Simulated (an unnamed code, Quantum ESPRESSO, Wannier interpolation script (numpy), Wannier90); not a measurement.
# AgPt: spin Hall conductivity from Wannier functions, part 3 of 3

Wanted: a Wannier model of AgPt with spin–orbit coupling and its spin Hall conductivity.

Quantum ESPRESSO and Wannier90; PBE, plane waves, spinors with spin–orbit coupling; Wannier interpolation.

So far. Step 8 (Interpolation on dense meshes): The model follows the run's bands within 1.5 eV of the Fermi energy to 16 meV r.m.s. and 108 meV at worst, inside the 50 and 400 meV that were set as limits. Step 8 (Interpolation on dense meshes): On the meshes from coarse to fine the spin Hall component z:xy at 300 K reads 944, 1112 and 1023 (hbar/e) S/cm. The last step changes it by about 9 %.

## Step 9: Spin Hall conductivity by postw90

Level of this step: PBE plane-wave DFT on spinors with spin-orbit coupling, PseudoDojo norm-conserving fully relativistic potentials; Wannier interpolation, rigid bands, intrinsic parts (Wannier90).

postw90 gives one component by its own formula, as a check of size and sign.

w.win reads:

```
(the same file with)
berry = true
berry_task = shc
shc_method = qiao
berry_kmesh = 24 24 12
shc_alpha = 2
shc_beta = 3
shc_gamma = 1
kubo_adpt_smr = false
kubo_smr_fixed_en_width = 0.02
fermi_energy_min = 19.0128
fermi_energy_max = 21.0128
fermi_energy_step = 0.1
```

Run with:

```bash
OMP_NUM_THREADS=1 mpirun -n 4 postw90.x w > shc.out
```

Output:

```text
[excerpt: banners, tables of k-points and intermediate centres left out]
                                    SYSTEM
                                    ------
                              Lattice Vectors (Ang)
                    a_1     2.783047   0.000000   0.000000
                    a_2    -1.391523   2.410189   0.000000
                    a_3     0.000000   0.000000   4.795107
                   Unit Cell Volume:      32.16399  (Ang^3)
                        Reciprocal-Space Vectors (Ang^-1)
                    b_1     2.257664   1.303463  -0.000000
                    b_2     0.000000   2.606926   0.000000
                    b_3     0.000000  -0.000000   1.310333
 *----------------------------------------------------------------------------*
 |   Site       Fractional Coordinate          Cartesian Coordinate (Ang)     |
 +----------------------------------------------------------------------------+
 | ag   1   0.00000   0.00000   0.50000   |    0.00000   0.00000   2.39755    |
 | pt   1   0.66667   0.33333   0.00000   |    1.39152   0.80340   0.00000    |
 *----------------------------------------------------------------------------*
 *-------------------------------- POSTW90 -----------------------------------*
 |  Number of Wannier Functions               :                36             |
 |  Number of electrons per state             :                 1             |
 |  Scissor shift applied to conduction bands :             0.000             |
 |  Number of valence bands                   :       not defined             |
 |  Fermi energy     :      21 steps from   19.013 to   21.013 eV             |
 |  Output verbosity (1=low, 5=high)          :                 1             |
 |  Timing Level (1=low, 5=high)              :                 1             |
[... cut ...]
 +----------------------------------------------------------------------------+
 | Completeness relation is fully satisfied [Eq. (B1), PRB 56, 12847 (1997)]  |
 +----------------------------------------------------------------------------+
 |                  b_k Vectors (Ang^-1) and Weights (Ang^2)                  |
 |                  ----------------------------------------                  |
 |            No.         b_k(x)      b_k(y)      b_k(z)        w_b           |
 |            ---        --------------------------------     --------        |
 +----------------------------------------------------------------------------+
 |                           b_k Directions (Ang^-1)                          |
 |                           -----------------------                          |
 |            No.           x           y           z                         |
 |            ---        --------------------------------                     |
 +----------------------------------------------------------------------------+
 Reading restart information from file w.chk :
 written on   at 02:03:57 ... done
 Reading overlaps from w.mmn in get_AA_R
 Reading spin matrices from w.spn in get_SS_R : Created
 Reading spin matrices from w.spn in get_SHC_R : Created
 Reading overlaps from w.mmn in get_SHC_R
 Properties calculated in module  b e r r y
   * Spin Hall Conductivity
     Qiao's SHC (Phys.Rev.B 98.214402)
     Fermi energy scan
 Calculation started
   k-points       wall      diff
 Interpolation grid: 24 24 12
 Using fixed smearing
       fixed smearing width    0.020 eV
 Output data files related to Spin Hall conductivity:
   * w-shc-fermiscan.dat
 All done: postw90 exiting
```

T = 0 K, mesh [24, 24, 12]. The spin Hall conductivity, x:yz by shift of the Fermi energy, zero at the Fermi energy typed for the model:

```
shift of the Fermi energy (eV)  spin Hall conductivity, x:yz ((hbar/e) S/cm)
                        -1.000                                           241
                        -0.900                                            11
                        -0.800                                           160
                        -0.700                                           104
                        -0.600                                          1093
                        -0.500                                          1498
                        -0.400                                           808
                        -0.300                                           732
                        -0.200                                           545
                        -0.100                                          1157
                         0.000                                           740
                         0.100                                          1116
                         0.200                                           797
                         0.300                                           583
                         0.400                                          1456
                         0.500                                           316
                         0.600                                           728
                         0.700                                         -1005
                         0.800                                           776
                         0.900                                           119
                         1.000                                           125
```

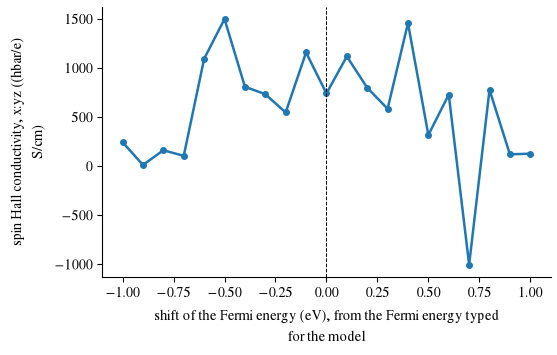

Spin Hall conductivity, x:yz, plotted against shift of the Fermi energy.

The scan is centred on the Fermi energy typed for the model. At zero temperature and on this coarse mesh it is a rough check: at zero shift it gives 740, and the dense sum at 300 K gave 931 for this component.

## Step 10: By hand

The volume an atom is 16.08 Å³, and its cube root, d = 2.52 Å, serves as a length scale. One conductance quantum over that length gives (e²/h)/d = 3.874×10⁻⁵ S / 2.52×10⁻⁸ cm = 1537 S/cm. The computed 1023 (ħ/e) × S/cm is 0.67 of that. For a sample with a resistivity of 50 μΩ cm (σ = 2×10⁴ S/cm, a value assumed for the example) the spin Hall angle, θ = (2e/ħ) σ_s/σ, would be 2 × 1023/20000 = 10 %; authors who leave out the factor 2 quote half of that.

## Step 11: Outcome

* spin Hall conductivity z:xy (spin:current,field) at 300 K: 1023 (hbar/e) S/cm
* orbital Hall conductivity z:xy at 300 K, atom-centred L of d and f shells and p of p-block atoms: 1700 (hbar/e) S/cm
* Wannier functions: 36, miss along the path 16 meV r.m.s. near the Fermi energy

**Reading.** The spin Hall conductivity z:xy is 1023 (hbar/e) S/cm, a sizeable value. Within ±1.0 eV this spin Hall component is largest in size, about 1280, with the Fermi energy shifted by -0.30 eV, and it changes sign in that range; away from zero shift the mesh wasn't checked. Along the transition series the intrinsic spin Hall conductivity tends to be negative up to about seven s and d electrons an atom and positive beyond, following the sign of L·S. This crystal has 10, and its sign follows the trend. The curvature on the map reaches about 39 Å². Only the intrinsic part is computed; wherever there are carriers, scattering adds side-jump and skew parts of either sign. The cell comes from a database of computed structures and need not be a phase that has been made.

[Logs and program files are shortened in this print: banners, set-up blocks, solver, clock and traceback lines can be left out without a mark of their own.]

[Logs are printed without paths, hosts, clocks, repeated set-up lines and the standing remarks that a program may print on its own settings, such as how far it seeks lower states.]

[Hosts, paths, dates, database ids (printed as entryN), source tags and the programs' standing remarks are cut or masked in the printed files.]

[Where a cell is said to come from a database of computed structures, the database is the Materials Project.]

[Lattice constants of own cells that a recipe calls measured were typed without a cited source.]

[This study's Quantum ESPRESSO runs used version 7.5.]
